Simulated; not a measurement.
Single-point calculation, with input and output: AlN

- system: AlN (P6₃mc, 4 atoms in the cell)
- method: DFT PBE, scalar-relativistic, plane waves, PAW, PAW set soft_1, no spin polarisation

The structure derives from a Materials Project entry. Figures and captions count atoms from 1; the log counts them from 0 in places.

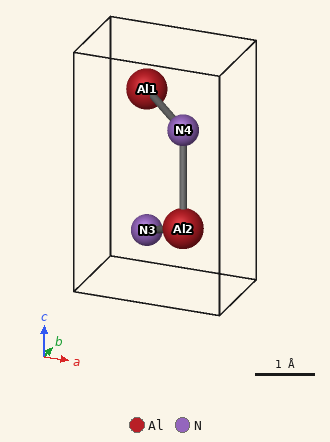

Fig. 1: The structure as given in the input (ball-and-stick view of the cell of the calculation, seen slightly off an axis; atoms are numbered from 1 in the order of the input).

Input:
```yaml
crystal:
  lattice:
    - [3.3134793407, 0.0, 0.0]
    - [-1.6567396703, 2.8695572839, 0.0]
    - [0.0, 0.0, 4.1875902417]
  atoms:
    - { symbol: Al, position: [0.3333333333, 0.6666666667, 0.780546042] }
    - { symbol: Al, position: [0.6666666667, 0.3333333333, 0.280546042] }
    - { symbol: "N", position: [0.3333333333, 0.6666666667, 0.191159477] }
    - { symbol: "N", position: [0.6666666667, 0.3333333333, 0.691159477] }
basis:
  ecutwfc: 520.0
kpoints:
  mp_grid: { grid: [9, 9, 6] }
hamiltonian:
  xc: pbe
  pseudopotentials: { kind: paw, paw: { folder: soft_1 } }
scf:
  occupations: { method: gaussian, width: 0.05 }
output:
  forces: true
  stress: true
  eigenvalues: true
  write_density: true
  write_potential: true
  elf: true
  volumetric_format: npy
```

Run as:
```bash
dft run input.yaml --threads 1 --pin off --max-ram 2048MiB --backend cpu --events-out ev --progress --plain --runs-dir out
```

Output:
```
Engine: dft, x86_64-unknown-linux-gnu
Pseudopotentials: kind: paw
Pseudopotential: Al, paw, valence charge 3, recommended cutoff 420 eV (normal), [file]
Pseudopotential: N, paw, valence charge 5, recommended cutoff 420 eV (normal), [file]
Functional definition: PBE
  parameter kappa = 0.804
  parameter beta = 0.06672455060314922
  exchange = pbe_x(kappa = kappa, mu = beta*pi^2/3)
  correlation = pbe_c(beta = beta)
Crystal: 4 atoms, lattice volume = 39.817 Å³
Basis set: ecut = 520 eV, 1035 PW (Γ), exchange–correlation on 50×50×64 points (8 copies of the dense FFT grid, shifted against one another)
Bands: 12, of which v1, the nominal top of the filled ones, is band 8 counted from 1 (7 counted from 0)
Symmetry: 12 space group operations
Space group: P63mc (ITA 186), of the structure as read, at distance tolerance 3.4e-5 Å
k-points: 48 of 486 (time reversal used)
Non-local potential: Al, projectors of the file, l = 0: 2, l = 1: 2, l = 2: 1
Non-local potential: N, projectors of the file, l = 0: 2, l = 1: 2, l = 2: 1
PAW form: soft (Blöchl's): semilocal exchange-correlation on the pseudo side does not see the compensation charge
PAW one-centre angular grid: Al, 110 points (default); XC on 64 Gauss nodes
PAW one-centre angular grid: N, 110 points (default); XC on 64 Gauss nodes
Initial density: superposition of atomic densities (chi_scale 0.1, normalization cell, long waves kept (reshape's long-wave potential 0.00 eV rms))
Initial wavefunctions: pseudopotential atomic-orbital guess
Functional: x = pbe(κ = 0.804, μ = 0.2195149727645171), c = pbe(β = 0.06672455060314922)
SCF iter   1: F=—  HF=-1850.691320 eV  |F-HF|=—  |Δ(HF+E_count)|=         —  Δρ=1.50e-1  dr2=1.07e1  ethr=3.10e-3  ⟨swp⟩=5.6  Hψ=3596  notcnv=0
preconditioner: auto → none  [insulator: Δε(μ)=5.551 eV  Ē_g=14.623 eV  σ=0.050 eV  W_gap=1.00  n_scr=8 (ndim 8)  ℏωp=23.5 eV  f_vac=0.000  D(μ)=0.00/eV (n_scr^D=0)  ε∞_Penn≈3.6]
SCF iter   2: F=—  HF=-1847.487008 eV  |F-HF|=—  |Δ(HF+E_count)|=    3.20e0  Δρ=3.78e-2  dr2=4.53e-1  ethr=3.10e-3  ⟨swp⟩=3.0  Hψ=1674  notcnv=0
SCF iter   3: F=—  HF=-1847.369139 eV  |F-HF|=—  |Δ(HF+E_count)|=   1.18e-1  Δρ=1.40e-2  dr2=4.53e-2  ethr=2.83e-3  ⟨swp⟩=1.6  Hψ=791  notcnv=0
SCF iter   4: F=—  HF=-1847.362473 eV  |F-HF|=—  |Δ(HF+E_count)|=   6.67e-3  Δρ=7.47e-4  dr2=1.13e-4  ethr=2.83e-4  ⟨swp⟩=2.8  Hψ=963  notcnv=0
SCF iter   5: F=—  HF=-1847.362500 eV  |F-HF|=—  |Δ(HF+E_count)|=   2.60e-5  Δρ=1.07e-4  dr2=1.75e-6  ethr=7.07e-7  ⟨swp⟩=2.6  Hψ=994  notcnv=0
SCF iter   6: F=—  HF=-1847.362422 eV  |F-HF|=—  |Δ(HF+E_count)|=   7.78e-5  Δρ=1.54e-5  dr2=3.99e-8  ethr=6.25e-10  ⟨swp⟩=9.1  Hψ=4328  notcnv=0
SCF iter   7: F=-1847.362422 eV  HF=-1847.362422 eV  |F-HF|=1.29e-10  |Δ(HF+E_count)|=   1.10e-8  Δρ=1.68e-6  dr2=6.39e-10  ethr=2.49e-10  ⟨swp⟩=5.0  Hψ=3145  notcnv=0
SCF 1 converged in 7 iterations: F = -1847.362422 eV  dr2 = 6.39e-10
  greatest PAW one-centre occupation: 0.794 electrons in one spin orbital (limit 2), on the N atom at site 3 (counted from 0), in its partial waves of l = 0
SCF converged after 7 iterations
Free energy (F): -1847.362422 eV
Harris-Foulkes:  -1847.362422 eV  (|F-HF|=1.29e-10)
Internal energy: -1847.362422 eV  (E = F + TS)
E sigma→0 (E₀):  -1847.362422 eV
Fermi energy:    10.188845 eV
--- Per-component energies (eV) ---
  E_band       = 38.680944
  E_kinetic    = 318.285751
  E_local      = -420.525419  (includes V_loc(G=0)·N_el)
  E_nonlocal   = 89.578387
  E_hartree    = 157.946492
  E_xc         = -199.461296
  E_vxc        = -215.783023  (∫ρ·V_xc dr)
  E_paw        = -1196.241528  (= ΣΔE_a)
  E_vpaw       = -48.768078  (= ΣTr[D̂ρ^β])
  E_aug_tail   = -0.000028  (compensation charges beyond the density's cutoff)
  E_ewald      = -596.944781
  E_smearing   = -0.000000  (= −TS)
  E_closure    = 0.000000  (closes the sum)
  Σ components = -1847.362422   (vs F -1847.362422, Δ=0.00e0)
--- Forces (eV/Å), atoms counted from 1 ---
  atom   1  Al     0.00000000     0.00000000    -3.34921016
  atom   2  Al     0.00000000    -0.00000000    -3.34921016
  atom   3  N      0.00000000    -0.00000000     3.34920262
  atom   4  N      0.00000000     0.00000000     3.34920262
  max |Σ_I F_I| component: 1.51e-5 eV/Å
--- Stress (GPa, compression-positive) ---
       -7.267423       0.000000       0.000000
        0.000000      -7.267423       0.000000
       -0.000000      -0.000000      58.812370
  P = ⅓ Tr σ = 14.7592 GPa (147.592 kbar)
--- Band table (eV; the first three rows and the last of 48) ---
  k-point 0: bands = ["-7.8574", "-4.4312", "2.2492", "5.7530", "5.7530", "7.3381", "7.3381", "8.2912", "12.0864", "13.1145", "17.2306", "17.2306"]
  k-point 1: bands = ["-7.6932", "-4.7845", "2.6760", "5.8500", "5.8500", "7.2252", "7.2252", "7.7023", "12.5590", "13.3893", "17.0587", "17.0587"]
  k-point 2: bands = ["-7.2162", "-5.5932", "3.7231", "6.1223", "6.1223", "6.4525", "6.9188", "6.9188", "13.4503", "13.9691", "17.0017", "17.0017"]
  k-point 47: bands = ["-5.2244", "-5.2244", "2.1437", "2.1437", "3.8417", "3.8417", "7.8820", "7.8820", "15.8261", "15.8261", "17.1184", "17.1184"]
```

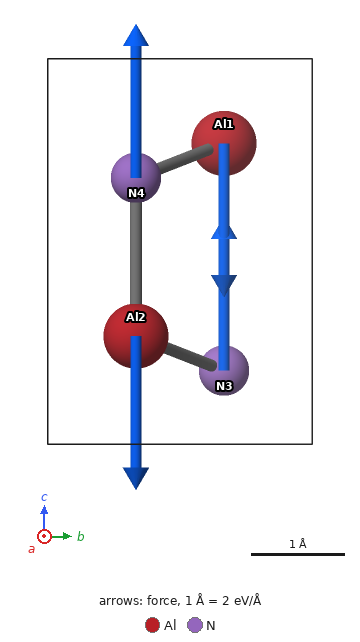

Fig. 2: Forces on the atoms as blue arrows (ball-and-stick view of the cell of the calculation, along the a axis; atoms are numbered from 1 in the order of the input). The largest act on Al1, Al2 (3.35 eV/Å); N3, N4 (3.35 eV/Å). The geometry is not a stationary point of this energy.

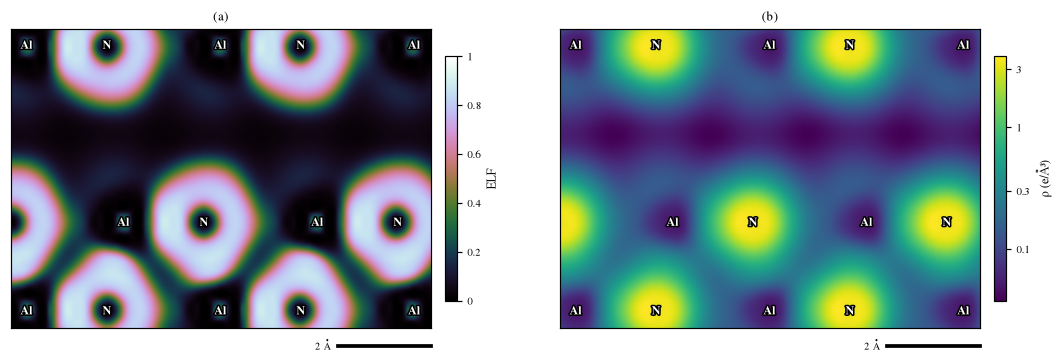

Fig. 3: (a) ELF; (b) valence electron density on the (110) plane of the conventional cell. Al–N (1.72 Å): ρ is about 0.91 e/Å³ halfway; the ELF peaks at about 0.90 between the atoms (a polar covalent bond). Al–N (1.95 Å): ρ at the midpoint is about 0.61 e/Å³; the ELF is about 0.85 at the midpoint. Away from the nuclei the density in this plane falls to 0.04 e/Å³ at its lowest. The fields are those of the smooth PAW valence density.

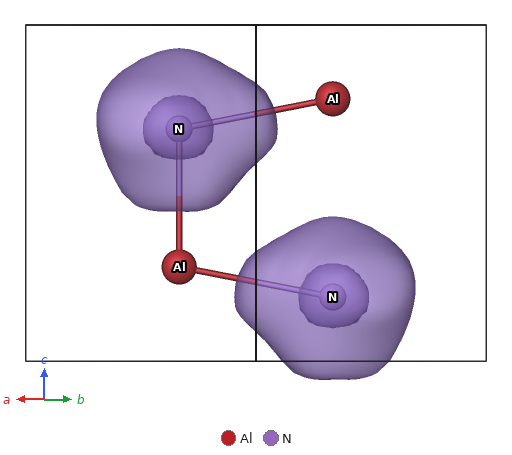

Fig. 4: Isosurface of the electron localisation function at 0.65 (purple), seen along [110]. Core shells and regions of very low density are left out. Sticks mark near contacts. The outline is the cell set on symmetry axes. Values along the shortest contacts: Al–N (1.72 Å): the ELF peaks at about 0.90 between the atoms, which marks a shared but strongly polarised pair. Al–N (1.95 Å): the ELF is about 0.85 at the midpoint.

Key numbers:

| quantity | value |
| --- | --- |
| outcome | converged |
| space group (tolerance 0.01 Å) | P6₃mc (186) |
| electrons treated | 16 |
| free energy | −1847.3624 eV |
| Fermi energy | 10.189 eV |
| gap on the k-point mesh | 3.80 eV |
| pressure | 14.76 GPa |
| largest force (length of the vector) | 3.349 eV/Å |
| hardware | 1 thread of Intel Xeon @ 2.90GHz (Ice Lake), 64 GiB of memory available, shared host |
| wall time | 3.8 s |
| peak memory | 0.38 GiB |
